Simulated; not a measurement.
# EuSi₂: which moments are parallel?

EuSi₂ in the hexagonal space group P6/mmm. Collinear spins, LDA+U. Red arrows stand for moments up, blue ones for moments down; the arrows' direction in space is only a way to draw them. Other atoms are drawn small. Thin lines mark a cell that repeats in the calculation.

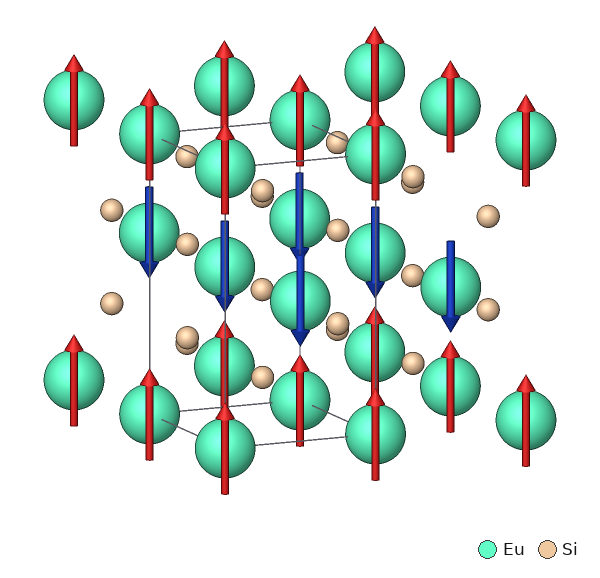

The Eu atoms carry 6.88 μB each, as the program attributes them to the atoms. Counted once each, as many moments point up as down, so the order is antiferromagnetic; the picture shows some atoms more than once. Seen from any one Eu atom, of the 6 Eu at 4.05 Å, 2 are parallel and 4 antiparallel; both Eu at 4.48 Å are parallel; of the 12 Eu at 6.04 Å, 4 are parallel and 8 antiparallel. One run doesn't tell whether another order has a lower energy.

Measured cost: 69 s on 2 threads of Arm Neoverse V2, shared host (SCF, LDA+U, spin-polarised, EuSi2, 6 atoms, k-mesh 10×5×8, cutoff 420 eV).
